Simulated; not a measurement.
# CdS (F-43m):V_Cd, thermodynamic levels from a 24-atom cell

Aim: at which Fermi levels does V_Cd in CdS (F-43m) change its charge? The model is a cell of 24 host atoms with 1 Cd taken out.

Method: place-levels on r2SCAN runs: charge-transition levels and formation energies with image-charge correction and potential alignment at the atomic sites; PAW set soft_1.

## 1. Set-up

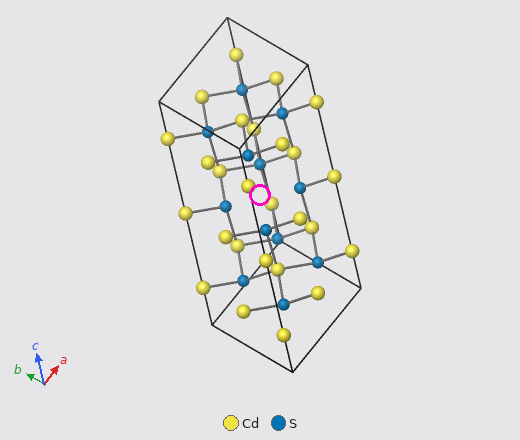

The cell as given, slightly off an axis (cadmium yellow, sulfur blue). A ring marks the centre wherever it is empty. Bonds to atoms that aren't drawn are left out. Some periodic images of atoms are drawn too.

The cell holds 23 atoms: 11 Cd and 12 S. Its edges and angles: a = 8.314 Å, b = 8.314 Å, c = 12.471 Å, α = 60.0°, β = 60.0°, γ = 60.0°. It derives from CdS (space group F-43m). Nearest the centre at fractional (0.500, 0.500, 0.667): S6 at 2.55 Å, S10 at 2.55 Å, S16 at 2.55 Å, S4 at 2.55 Å, Cd5 at 4.16 Å, Cd13 at 4.16 Å, Cd7 at 4.16 Å, Cd17 at 4.16 Å.

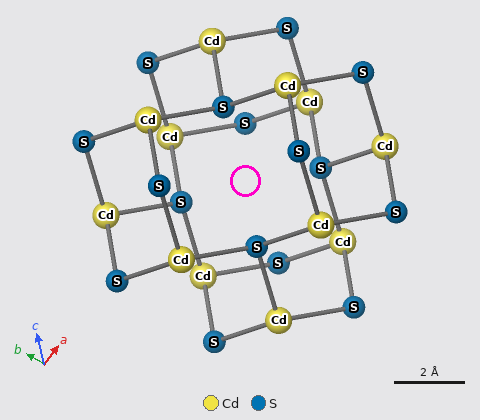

The atoms within 5 Å of the centre. A ring marks the centre wherever it is empty.

Structure file:

```xyz
23
Lattice="0.0000 5.8787 5.8787 5.8787 0.0000 5.8787 8.8180 8.8180 0.0000" Properties=species:S:1:pos:R:3 pbc="T T T"
Cd    0.0000    0.0000    0.0000
S     4.4090    4.4090    4.4090
Cd    2.9393    2.9393    0.0000
S     7.3484    7.3484    4.4090
Cd    5.8787    5.8787    0.0000
S    10.2877   10.2877    4.4090
Cd    2.9393    0.0000    2.9393
S     7.3484    4.4090    7.3484
Cd    5.8787    2.9393    2.9393
S    10.2877    7.3484    7.3484
Cd    8.8180    5.8787    2.9393
S    13.2270   10.2877    7.3484
Cd    0.0000    2.9393    2.9393
S     4.4090    7.3484    7.3484
Cd    2.9393    5.8787    2.9393
S     7.3484   10.2877    7.3484
Cd    5.8787    8.8180    2.9393
S    10.2877   13.2270    7.3484
Cd    2.9393    2.9393    5.8787
S     7.3484    7.3484   10.2877
Cd    5.8787    5.8787    5.8787
S    10.2877   10.2877   10.2877
S    13.2270   13.2270   10.2877
```

Known beforehand: the electronic dielectric constant, 6.49, and the static one, 10.34, computed on the host (DFPT, PBEsol, on the r2SCAN cell), and a cell off the functional's own equilibrium shifts the ionic part.

The cell's shortest repeat is 8.3 Å.

## 2. What was run first

A transition level is the Fermi level at which two charge states cost the same, so each charge needs its own total energy, at its own relaxed structure.

Random displacements of about 0.05 Å break the site symmetry at the start, so that the relaxation can reach a distorted minimum if there is one. Forces are taken on a 2×2×2 shifted mesh. The cell holds 2 electrons more than the neutral one, with a uniform background that keeps it neutral on the whole.

The sampling was tested on the host first: at the k-points planned (1x1x1 shifted 0.25 0.25 0.25) its energy lies 0.066 eV an atom from the dense-mesh value, so the final energies take a denser sampling.

One of the inputs; charge, spin and start change from state to state.

The input, qm2.relax/input.yaml:

```yaml
crystal:
  lattice:
    - [0.0, 2.93934313, 2.93934313]
    - [2.93934313, 0.0, 2.93934313]
    - [2.93934313, 2.93934313, 0.0]
  atoms:
    - { symbol: Cd, position: [0.0, 0.0, 0.0] }
    - { symbol: S, position: [0.75, 0.75, 0.75] }
  supercell: [2, 2, 3]
  defects: [{ vacancy: 22 }]
total_charge: -2
basis:
  ecutwfc: 500
  xc_grid: 2
hamiltonian:
  xc: r2scan
  pseudopotentials: { kind: paw, paw: { folder: soft_1 } }
kpoints:
  mp_grid: { grid: [2, 2, 2], shift: [0.5, 0.5, 0.5] }
scf:
  occupations: { method: fixed }
  max_iter: 100
output:
  forces: true
  charged_corrections: { epsilon: 6.49, static_epsilon: 10.34 }
relax:
  f_tol: 0.02
  max_steps: 80
  random_displacement: { amplitude: 0.05, seed: 6611 }
checkpoint:
  write: "../qm2.relax.run"
  compress: false
  write_wavefunctions: true
  write_every: 100000
```

Started as:

```
$ dft run input.yaml --threads 4 --pin off --max-ram 7536MiB --backend cpu --events-out ev --progress --plain --runs-dir out
```

The run of this state that the levels use, under r2SCAN:

The input, qm2.point/input.yaml:

```yaml
crystal:
  checkpoint: "../qm2.relax.run"
  host: checkpoint
total_charge: -2
basis:
  ecutwfc: 500
  xc_grid: 2
hamiltonian:
  xc: r2scan
  pseudopotentials: { kind: paw, paw: { folder: soft_1 } }
kpoints:
  mp_grid: { grid: [2, 2, 2], shift: [0.5, 0.5, 0.5] }
scf:
  occupations: { method: fixed }
  max_iter: 100
output:
  forces: true
  eigenvalues: true
  charged_corrections:
    epsilon: 6.49
    static_epsilon: 10.34
    defect_position: [0.5, 0.5, 0.666667]
  eigenstates: { localisation: true }
  populations: true
  band_densities: [{ bands: [v1, v1] }, { bands: [c1, c1] }]
  write_density: true
  write_potential: true
  volumetric_format: npy
  elf: true
checkpoint:
  read: "../qm2.relax.run"
  write: "../qm2.point.run"
  compress: false
  write_wavefunctions: false
  write_every: 100000
```

Relaxations under r2SCAN at a 2×2×2 shifted mesh; times on 4 threads of AMD EPYC 9B14 (Zen 4), shared host:

| charge | moment (μB) | occupations | outcome | steps | largest displacement against the far atoms (Å) | time |
| --- | --- | --- | --- | --- | --- | --- |
| −2 | 0 | fixed | converged | 4 | 0.15 | 70 s |
| −1 | 1 | fixed | converged | 4 | 0.12 | 3.5 min |
| 0 | 0 | fixed | converged | 4 | 0.09 | 1.8 min |
| +1 | 1 | fixed | converged | 5 | 0.23 | 3.9 min |
| 0 | 2 | fixed | converged | 4 | 0.07 | 3 min |

Single points under r2SCAN at a 2×2×2 shifted mesh; times on 4 threads of AMD EPYC 9B14 (Zen 4), shared host:

| charge | moment (μB) | occupations | outcome | time |
| --- | --- | --- | --- | --- |
| −2 | 0 | fixed | converged | 14 s |
| −1 | 1 | fixed | converged | 26 s |
| 0 | 0 | fixed | converged | 16 s |
| +1 | 1 | fixed | converged | 29 s |
| 0 | 2 | fixed | converged | 29 s |

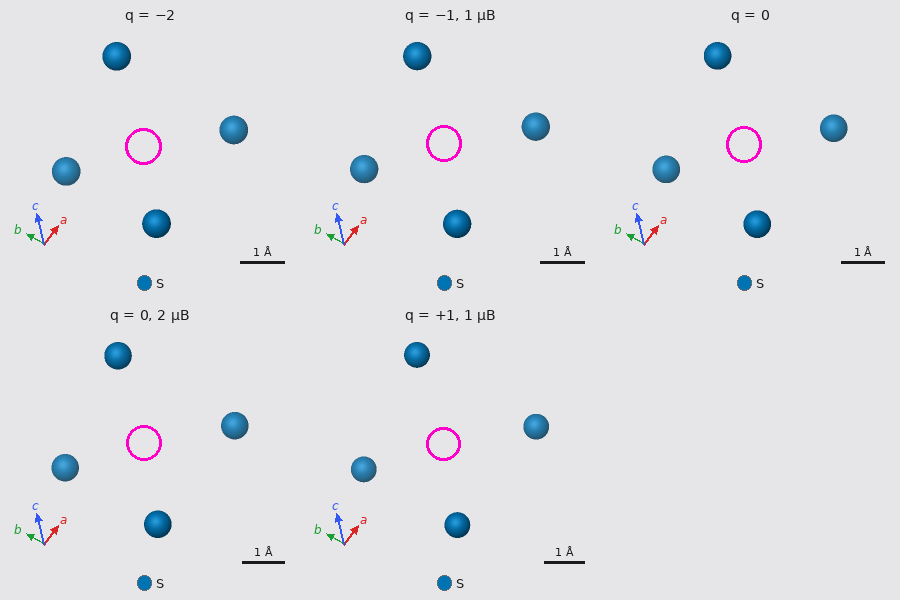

The structures near the centre after relaxation with r2SCAN, by charge. A ring marks the centre wherever it is empty. Bonds to atoms that aren't drawn are left out.

Distances (Å) from the ideal centre to the nearest atoms after relaxation with r2SCAN:

| charge | moment (μB) | 1. | 2. | 3. | 4. | 5. | 6. |
| --- | --- | --- | --- | --- | --- | --- | --- |
| −2 | 0 | S 2.40 | S 2.42 | S 2.43 | S 2.46 | Cd 4.05 | Cd 4.07 |
| −1 | 1 | S 2.43 | S 2.50 | S 2.52 | S 2.52 | Cd 4.07 | Cd 4.07 |
| 0 | 0 | S 2.50 | S 2.50 | S 2.51 | S 2.55 | Cd 4.09 | Cd 4.09 |
| 0 | 2 | S 2.49 | S 2.54 | S 2.55 | S 2.61 | Cd 4.09 | Cd 4.10 |
| +1 | 1 | S 2.70 | S 2.77 | S 2.77 | S 2.77 | Cd 4.13 | Cd 4.14 |

## 3. Placing the levels, r2SCAN

A charged cell interacts with its images and the background, and its potential has another zero than the host's. place-levels removes the first by a point-charge model, screened by the static dielectric constant since the ions have relaxed around the charge, and the second by comparing potentials at atoms far from the defect.

The host is a run of the defect-free crystal in the same cutoffs, grids and k-points, so that basis and sampling errors cancel in part in the differences. The host is run in a cell of 2 atoms on a matching mesh. Its band edges are searched through the zone by a band path, so the gap is smaller than, or equal to, that on the mesh. Chemical potentials are energies per atom of Cd (hcp), run with the same functional and cutoff.

The input, levels.point.yaml:

```yaml
host:
  run: host.point.run
states: [qm2.point.run, qm1_M1.point.run, q0.point.run, qp1_M1.point.run, q0_M2.point.run]
geometry_from:
  qm2.point.run: qm2.relax.run
  qm1_M1.point.run: qm1_M1.relax.run
  q0.point.run: q0.relax.run
  qp1_M1.point.run: qp1_M1.relax.run
  q0_M2.point.run: q0_M2.relax.run
  host.point.run: host.relax.run
chemical_potentials:
  Cd:
    energy: -8268.253598
    dataset: "<sha256 of the dataset>"
epsilon: 6.49
static_epsilon: 10.34
vertical:
  - { from: qm1_M1.point.run, to: qm1_M1.point_neutral.run }
```

Started as:

```
$ dft place-levels levels.point.yaml -- --threads 4 --pin off --max-ram 7536MiB
```

Numbers of over 12 decimals in the logs are rounded to 6 here.

The program printed:

```text
[... repeated set-up lines and file paths are left out, and long positions are rounded to six places ...]
(+1/0) 0.221 eV beneath the valence edge (-0.355 eV without the band-filling correction), in the valence band
(0/-1) 0.241 eV above the valence edge, 1.299 eV under the conduction edge
(-1/-2) 0.647 eV above the valence edge, 0.892 eV under the conduction edge
formation energy of charge +1: +4.771 eV with the Fermi level at the valence edge
formation energy of charge 0: +4.550 eV with the Fermi level at the valence edge
formation energy of charge -1: +4.791 eV with the Fermi level at the valence edge
formation energy of charge -2: +5.437 eV with the Fermi level at the valence edge
vertical -1 to 0: no energy, since no alignment is typed
  the change from vertical[0].from (qm1_M1.point.run) to vertical[0].to (qm1_M1.point_neutral.run): by its potential at epsilon 6.49 it stands at 0.376 0.378 0.765, with an rms radius of about 4.4 Å (1.7 1.7 3.8 Å across the planes of the cell's vectors); [...]
  edges by r2scan, gap 1.539 eV; the host is sampled to repeats of 16.63 Å
  the defect's cells are sampled to repeats of 16.63 Å, like sampling
  charge +1: -101841.2484 eV with its correction of -0.576 eV, at epsilon 10.34, aligned at sites: -0.8050 eV, mean over 19 atomic sites at or beyond 4.16 Å from the defect at [0.5000, 0.5000, 0.6667], with +0.000000 for the charge's moments and without [...]
  charge 0: +0.000 eV for its dipole among its images, +0.001 omitted
  charge -1: -101828.7301 eV with its correction of +0.953 eV, at epsilon 10.34, aligned at sites: -0.7238 eV, mean over 19 atomic sites at or beyond 4.16 Å from the defect at [0.5000, 0.5000, 0.6667], with -0.023426 for the charge's moments and without [...]
  charge -2: -101821.7669 eV with its correction of +2.193 eV, at epsilon 10.34, aligned at sites: -0.6386 eV, mean over 19 atomic sites at or beyond 4.16 Å from the defect at [0.5000, 0.5000, 0.6667], with +0.000000 for the charge's moments and without [...]
  charge 0: states[2] (q0.point.run) stands 0.190 eV higher, with a moment of 0.00 μB against 2.00
  of states[3] (qp1_M1.point.run): how wide its charge is, is not read beside other atoms or cores, and a band state would take no correction. [...]
  of states[4] (q0_M2.point.run): 3 of its atoms bear a moment where their sites in the host bear none, a quarter or more of an element's: the host was run without spin, so run it with spin; stability_check_not_made
  of states[1] (qm1_M1.point.run): it parts from the run at its places by a charge that spreads by about 3.8 Å along one vector (1.8 Å or more is wide), by its potential at epsilon 6.49, taken for that of held ions (one typed too small widens it), where the [...]
  of states[0] (qm2.point.run): how wide its charge is, is not read beside other atoms or cores, and a band state would take no correction. [...]
  of states[2] (q0.point.run): band_overlap_at_count; of the run under geometry_from: band_overlap_at_count
  of vertical[0].from (qm1_M1.point.run): band_overlap_at_count; stability_check_not_made; of the run under geometry_from: band_overlap_at_count; [...]
  of vertical[0].to (qm1_M1.point_neutral.run): band_overlap_at_count; unresolved_pair_at_count
```

Elapsed: 0.27 s, on 4 threads of AMD EPYC 9B14 (Zen 4), shared host.

Levels between the charges placed, in eV above the valence top:

|  | gap (eV) | (+1/0) | (0/−1) | (−1/−2) |
| --- | --- | --- | --- | --- |
| r2SCAN | 1.54 | -0.22 | 0.24 | 0.65 |

Corrections by state:

| charge | moment (μB) | image terms and alignment (eV) | band filling (eV) | ε used | over the lowest of its charge, as the program ranks them, band filling apart (eV) |
| --- | --- | --- | --- | --- | --- |
| +1 | 1.0 | -0.576 | -0.135 | 10.34 | 0.000 |
| 0 | 2.0 | 0.000 | - | - | 0.000 |
| −1 | 1.0 | 0.953 | - | 10.34 | 0.000 |
| −2 | 0.0 | 2.193 | - | 10.34 | 0.000 |
| 0 | 0.0 | 0.000 | - | - | 0.190 |

The charged structures listed were also run neutral, and place-levels reads from each pair, by the potential or the spins, how wide the charge is by which they differ; that can be the carrier of either run.

| charge | rms radius (Å) | spread where it is widest against the cell (Å) | wide from (Å) | reading |
| --- | --- | --- | --- | --- |
| −1 | 4.4 | 3.76 | 1.76 | wide |

The neutral runs of these pairs need not share the spin of the lowest neutral state, and very wide values only mean spread over the cell.

From the program's caveats on the states, each cut to its opening words:

- charge +1 (1 μB), −2: how wide its charge is, is not read beside other atoms or cores, and a band state would take no correction
- charge +1 (1 μB): a band-filling correction moves a carrier to the host's band edge, which changes its energy by -0.135 eV
- charge +1 (1 μB): its alignment with the host at atomic sites is doubtful: the mean over the far sites moves by -0.0605 eV from their farther parts to their nearer, more than [...]
- charge +1 (1 μB): 4 of its atoms bear a moment where their sites in the host bear none, a quarter or more of an element's: the host was run without spin, so run it with spin
- charge +1 (1 μB), 0 (2 μB), −1 (1 μB): flagged: stability check not made
- charge 0 (2 μB): 3 of its atoms bear a moment where their sites in the host bear none, a quarter or more of an element's: the host was run without spin, so run it with spin
- charge −1 (1 μB): it parts from the run at its places by a charge that spreads by about 3.8 Å along one vector (1.8 Å or more is wide), by its potential at epsilon 6.49, taken [...]
- charge −1 (1 μB), 0: filled levels lie above empty ones at the fixed electron count
- charge −2: its alignment with the host at atomic sites is doubtful: the mean over the far sites moves by +0.1203 eV from their farther parts to their nearer, more than [...]

The host's formation energy from the elements is -0.808 eV per atom; it sets how far the chemical potentials can move.

Limit set by the element alone; other compounds of these elements are not counted. Chemical potentials from the elements' reference states: Cd 0.00 eV, S -1.62 eV. Formation energies (Cd-rich), with the Fermi level at the valence top and at the conduction bottom (gap 1.54 eV):

| charge | at valence top (eV) | at conduction bottom (eV) | correction included (eV) |
| --- | --- | --- | --- |
| +1 | 4.77 | 6.31 | -0.71 |
| 0 | 4.55 | 4.55 | 0.00 |
| −1 | 4.79 | 3.25 | 0.95 |
| −2 | 5.44 | 2.36 | 2.19 |

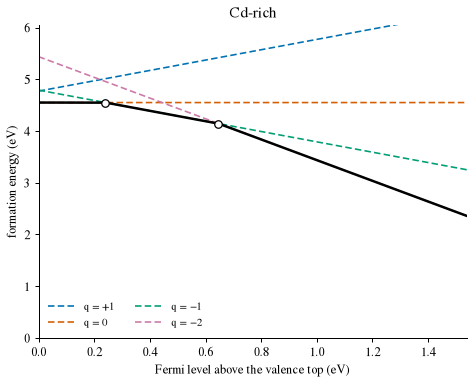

Formation energy against Fermi level; the thick line follows the lowest charge state and circles mark the transition levels.

Limit set by the element alone; other compounds of these elements are not counted. Chemical potentials from the elements' reference states: S 0.00 eV, Cd -1.62 eV. Formation energy by charge state (S-rich; gap 1.54 eV):

| charge | at valence top (eV) | at conduction bottom (eV) | correction included (eV) |
| --- | --- | --- | --- |
| +1 | 3.15 | 4.69 | -0.71 |
| 0 | 2.93 | 2.93 | 0.00 |
| −1 | 3.17 | 1.64 | 0.95 |
| −2 | 3.82 | 0.74 | 2.19 |

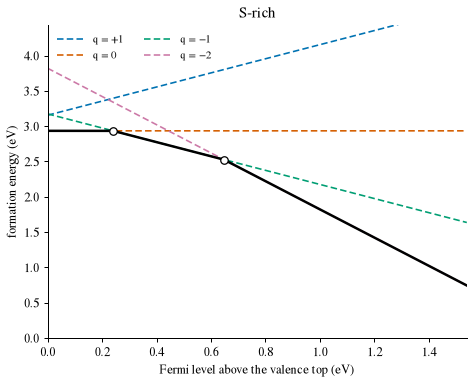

Formation energy against Fermi level; the thick line follows the lowest charge state and circles mark the transition levels.

## 4. Outcome

| Item | Value |
| --- | --- |
| gap of the host | 1.54 eV (r2SCAN) |
| level (plus 1/0) | 0.22 eV below the valence top (-0.36 eV above the valence top without the band-filling term) |
| level (0/minus 1) | 0.24 eV above the valence top |
| level (minus 1/minus 2) | 0.65 eV above the valence top |
| lowest of the charges placed, just above the valence top (0.02 eV) | 0 |
| lowest of the charges placed, just below the conduction bottom (0.02 eV) | −2 |
| lowest formation energy at mid-gap of the charges run, Cd-rich | 3.90 eV |
| lowest formation energy at mid-gap of the charges run, S-rich | 2.28 eV |

**Reading.** Of the charges placed (−2, −1, 0 and +1), the lowest changes at 0.24 eV (0/−1) and 0.65 eV (−1/−2) above the valence top, in a gap of 1.54 eV. (0/−1) and (−1/−2) lie nearer to a band edge than the share of the finite-size correction in them (0.95 and 1.24 eV), and that correction holds for a localised charge alone. Charges below −2 were not placed, so these runs say nothing of levels that involve them. States placed: +1 at 1 μB; 0 at 2 μB and 0 μB; −1 at 1 μB; −2 at 0 μB. Other spin states or structures, where not listed, weren't placed. The program finds carriers beyond a band edge of the host and adds a band-filling term at charge +1 (-0.13 eV); steps to such a charge show no bound level, and a defect level inside a band would be read the same way. Corrections reach 2.2 eV, so the cell is small for these charges and their levels are rough. The program doubts the alignment of potentials for at least one state, a sign that the cell is small. Limits: the images are only 8.3 Å apart; r2SCAN makes the gap too small and tends to spread out bound carriers; spin–orbit coupling, which can matter with heavy atoms, is left out.

[Logs are printed without paths, hosts, clocks, repeated set-up lines and the standing remarks that a program may print on its own settings, such as how far it seeks lower states.]

[Hosts, paths, dates, database ids (printed as entryN), source tags and the programs' standing remarks are cut or masked in the printed files.]

[Where a table of states has a column of steps, it counts the stored structures, which are thinned; the runs took as many ionic steps or more.]

[A defect's name tells the site on which it was built; relaxed atoms can leave that site.]

[For some hosts the program warned that the k-mesh of the response run may be too coarse for force constants and the static dielectric constant; such warnings are not shown here.]
